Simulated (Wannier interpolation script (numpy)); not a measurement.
# SrHg: spin Hall effect against filling

SrHg (space group Pm3̄m, No. 221), with a = 3.955 Å. PBE with spin–orbit coupling in the unnamed code, Wannier interpolation from 4 × 4 × 4 to 80 × 80 × 80 k-points, with Fermi occupations at 100 K. The component σ^z_xy gives the flow along x of spin along z when the field points along y; the unit is (ħ/e) S/cm, and numbers given in ħ/2e are twice as large. In this cubic crystal one number holds for every such set of perpendicular axes, up to the sign.

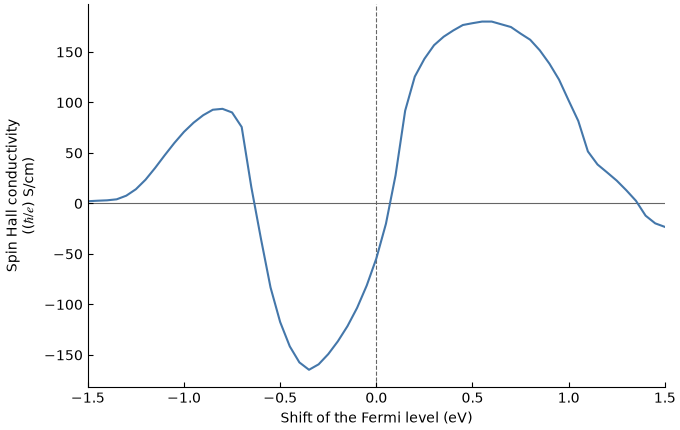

## Exercises

1. What spin Hall conductivity does the plot give for the neutral crystal?
2. Does the sign change within the plot, and where?
3. Would a small change of filling matter?

## Answers

1. −54 (ħ/e) S/cm.
2. Yes, at about −0.65, +0.05 and +1.35 eV.
3. Yes: within ±0.1 eV the value runs from −103 to 28 (ħ/e) S/cm.

Other potentials or Wannier functions can move such values by a tenth or more. Small kinks in the curve can come from the finite mesh. Shifting the Fermi level leaves the bands as they are, which real doping does only roughly. The sum holds the intrinsic contribution only, without scattering.

Unless a measurement is named, the values are calculated.

The run (Wannier interpolation script, sums over meshes up to 80×80×80, PBE, spin-orbit, SrHg, 2 atoms, k-mesh 4×4×4, cutoff 420 eV) took 41 s on 4 threads of Intel Xeon Platinum 8375C at 2.90GHz (Ice Lake), shared host. The earlier runs whose files it reads are not counted.
